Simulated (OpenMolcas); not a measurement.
# Lu²⁺ among point charges: CASSCF levels and susceptibility

How does a field of 5 point charges split the states of Lu²⁺, and what χT follows?

The numbers are computed with OpenMolcas 26.06 (state-averaged CASSCF, spin-orbit coupling by RASSI with atomic mean-field integrals), except any that are marked as measured or tabulated.

1 further run of the same task is left out (it didn't finish).

## Step 1: What is computed

* Species: Lu²⁺ (lutetium, Z = 71, 69 electrons)
* Basis: ANO-RCC-VDZP [7s6p4d2f1g], 68 functions
* Scalar Hamiltonian: DKH2, point nucleus
* Inactive shells: 1s 2s 2p 3s 3p 3d 4s 4p 4d 4f 5s 5p
* Active space: 1 electron in 5 orbitals (5d)
* Some configurations of this space: 5d
* Orbitals: optimised for each spin and parity, averaged over all roots

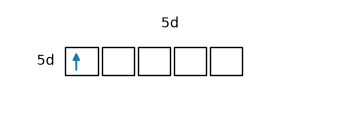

Outer shells as boxes.

The ion sits among 5 point charges of -2 e arranged as a trigonal bipyramid (D3h), 2.05 Å from the ion, with the axial distance 2.337 Å. The active orbitals were held to one l.

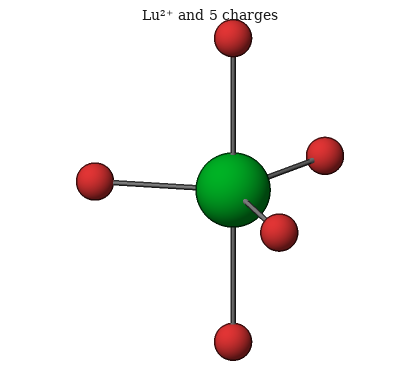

The ion and the point charges (red).

The work runs as a chain of OpenMolcas steps in one folder; each step below is one input file. Labels, J, g values, rates, χT and fits are worked out afterwards by a script from the matrices that RASSI stores.

## Step 2: GATEWAY and SEWARD: basis and integrals

File a.inp:

```
&GATEWAY
Coord
1

Lu 0.0 0.0 0.0
Basis=ANO-RCC-VDZP
Group=NoSym
NoMove
AngMom=0.0 0.0 0.0
AMFI
XField
5 Angstrom 0
2.050000 0.000000 0.000000 -2.000000
-1.025000 1.775352 0.000000 -2.000000
-1.025000 -1.775352 0.000000 -2.000000
0.000000 0.000000 2.337000 -2.000000
0.000000 0.000000 -2.337000 -2.000000
&SEWARD
```

On the command line:

```
$ OMP_NUM_THREADS=1 MOLCAS_MEM=1689 MOLCAS_PROJECT=a pymolcas a.inp > a.log
```

Standard output:

```text
Basis set label: LU.ANO-RCC...7S6P4D2F1G.

      Electronic valence basis set:
      ------------------
      Associated Effective Charge  71.000000 au
      Associated Actual Charge     71.000000 au
      Nuclear Model: Point charge

      Shell  nPrim  nBasis  Cartesian Spherical Contaminant
         s      25       7        X
         p      22       6        X
         d      15       4                 X
         f      11       2                 X
         g       4       1                 X
                  Relativistic Douglas-Kroll-Hess integrals:
                    - DKH order of Hamiltonian: 2
                    - DKH order of Properties : 0
                  Atomic mean-field integrals
```

## Step 3: CASSCF: doublets, 5 roots

File a.inp:

```
&RASSCF
FileOrb=start.orb
Symmetry=1
Spin=2
nActEl=1 0 0
Inactive=34
Ras2=5
CIRoot=5 5 1
SDav=5
CIMx=300
Iter=120 100
PrWF=0.3
OrbListing=Nothing
MaxOrb=0
SupSym
1
20 10 11 12 13 14 19 20 21 22 23 35 36 37 38 39 48 49 50 51 52
>>> COPY $Project.JobIph JOB001
```

start.orb holds the contracted functions of the basis, ordered by shell, or the orbitals of the step before.

Standard output, cut to the lines that bear on the results:

```text
[...]
      Number of active orbitals                  5
[...]
      Spin quantum number                      0.5
[...]
      Active orbitals                            5
[...]
      Number of CSFs                             5
      Number of root(s) required                 5
[...]
      Convergence after 10 iterations
[...]
      Natural orbitals and occupation numbers for root  1
      sym 1:   0.000000   1.000000   0.000000   0.000000   0.000000
      Natural orbitals and occupation numbers for root  2
      sym 1:   0.000000   0.000000   0.000000   1.000000   0.000000
      Natural orbitals and occupation numbers for root  3
      sym 1:  -0.000000   0.000000   0.000000  -0.000000   1.000000
::    RASSCF root number  1 Total energy: -14553.96196394
::    RASSCF root number  2 Total energy: -14553.96196393
::    RASSCF root number  3 Total energy: -14553.88350285
::    RASSCF root number  4 Total energy: -14553.88350284
::    RASSCF root number  5 Total energy: -14553.79016030
```

## Step 4: RASSI: spin-orbit coupling between the states

File a.inp:

```
&RASSI
NrOfJobIphs=1 5
1 2 3 4 5
IphNames
JOB001
EJob
SpinOrbit
DIPRint=1.0
SOCoupling=1000.0
Subsets=2
Property=9
'ANGMOM' 1 'ANGMOM' 2 'ANGMOM' 3 'MLTPL  1' 1 'MLTPL  1' 2 'MLTPL  1' 3
'AMFI' 1 'AMFI' 2 'AMFI' 3
SOProperty=3
'ANGMOM' 1 'ANGMOM' 2 'ANGMOM' 3
```

On the command line:

```
$ OMP_NUM_THREADS=1 MOLCAS_MEM=1689 MOLCAS_PROJECT=a pymolcas a.inp > a.log
```

Standard output, cut to the lines that bear on the results:

```text
SPIN-FREE ENERGIES:
  (Shifted by EMIN (a.u.) =     -14553.9619639362)
 SF State       Relative EMIN(au)   Rel lowest level(eV)    D:o, cm**(-1)      L_eff
     1             0.0000000000        0.0000000000              0.0000         2.0
     2             0.0000000014        0.0000000383              0.0003         2.0
     3             0.0784610845        2.1350348744          17220.2176         2.0
     4             0.0784610955        2.1350351760          17220.2200         2.0
     5             0.1718036407        4.6750152267          37706.5407         2.0
     Dipole printing threshold changed to   1.00000000E+00
[...]
Eigenvalues of complex Hamiltonian:
   -----------------------------------
  (Shifted by EMIN (a.u.) =     -14553.9619639362)
 SO State       Relative EMIN(au)   Rel lowest level(eV)    D:o, cm**(-1)     J-value
     1            -0.0013861454        0.0000000000              0.0000         1.9
     2            -0.0013861454        0.0000000000              0.0000         1.9
     3             0.0011574943        0.0692159628            558.2644         1.9
     4             0.0011574943        0.0692159628            558.2644         1.9
     5             0.0752681204        2.0858688350          16823.6667         1.2
     6             0.0752681204        2.0858688350          16823.6667         1.2
     7             0.0817676550        2.2627301813          18250.1497         1.2
     8             0.0817676550        2.2627301813          18250.1497         1.2
     9             0.1719186979        4.7158650315          38036.0166         2.1
    10             0.1719186979        4.7158650315          38036.0166         2.1
Weights of the five most important spin-orbit-free states for each spin-orbit state.
[...]
```

These steps: 2.6 s of run time, 1 thread of Arm Neoverse V1, shared host.

Spin-free states, with their symmetry labels:

```
state  degeneracy  E (cm-1)  free-ion L (%)
   2E           2         0         D (100)
   2E           2     17220         D (100)
  2A1           1     37707         D (100)
```

With spin-orbit coupling:

| E (cm-1) | Degeneracy | Label | 2S+1 | g |
| --- | --- | --- | --- | --- |
| 0.0 | 2 | E1/2 | 2 | 0.00 0.12 0.12 |
| 558.3 | 2 | E3/2 | 2 | 0.00 0.00 4.00 |
| 16824 | 2 | E3/2 | 2 | 0.00 0.00 2.00 |
| 18250 | 2 | E1/2 | 2 | 0.00 0.00 6.00 |
| 38036 | 2 | E1/2 | 2 | 2.00 2.13 2.13 |

Labels of spin-orbit levels are those of the rotation subgroup (D3 for D3h). Principal g values are given for doublets only; a zero marks a field direction without first-order Zeeman splitting.

Powder χT (cm³ K/mol): 0.00 at 2 K, 0.00 at 5 K, 0.01 at 10 K, 0.01 at 20 K, 0.03 at 50 K, 0.06 at 100 K, 0.09 at 150 K, 0.12 at 200 K, 0.15 at 250 K, 0.18 at 300 K.

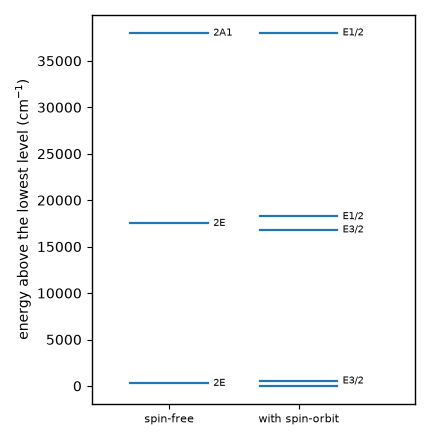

The states in the field without (left) and with (right) spin-orbit coupling.

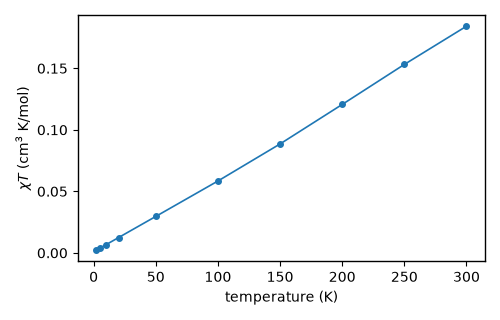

χT against temperature.

Orbitals of the lowest block (energies include the constant potential of the surroundings):

```
shell     space  energy (hartree)  mean occupation  ⟨r²⟩ (bohr²)
   1s  inactive        -2333.0278            2.000      0.000479
   2s  inactive         -400.7668            2.000       0.00783
   2p  inactive         -353.4537            6.000       0.00642
   3s  inactive          -91.5236            2.000        0.0514
   3p  inactive          -76.9633            6.000        0.0518
   3d  inactive          -58.8740           10.000        0.0434
   4s  inactive          -17.8061            2.000         0.259
   4p  inactive          -12.9134            6.000         0.293
   4d  inactive           -6.2955           10.000         0.350
   4f  inactive            1.0344           14.000         0.634
   5s  inactive           -0.8314            2.000          1.60
   5p  inactive            0.4286            6.000          2.21
   5d      RAS2                              1.000          11.0
```

## Step 5: What came out

| quantity | value |
| --- | --- |
| method | CASSCF |
| spin-free ground state | 2E, 2-fold in its orbital part |
| first state of the same spin within the active space | 2E at 17200 cm⁻¹ |
| lowest level | 2-fold E1/2, g = 0.00, 0.12, 0.12 |
| next level | 558.3 cm⁻¹ |
| χT at 300 K | 0.18 cm³ K/mol |
| effective moment at 300 K | 1.21 μB |

**Reading.** The spin-free ground state (2E) comes to 100 % from free-ion D terms and keeps the highest spin of the shell. χT at 300 K is 0.18, against 0.38 cm³ K/mol for the spin alone, so orbital moment lowers it. The free ion's ground configuration, as NIST lists it, lies outside this active space, so the lowest level here need not be the ground level. The field of point charges can differ much from that of real complexes. This is an electrostatic model: the charges have no orbitals.
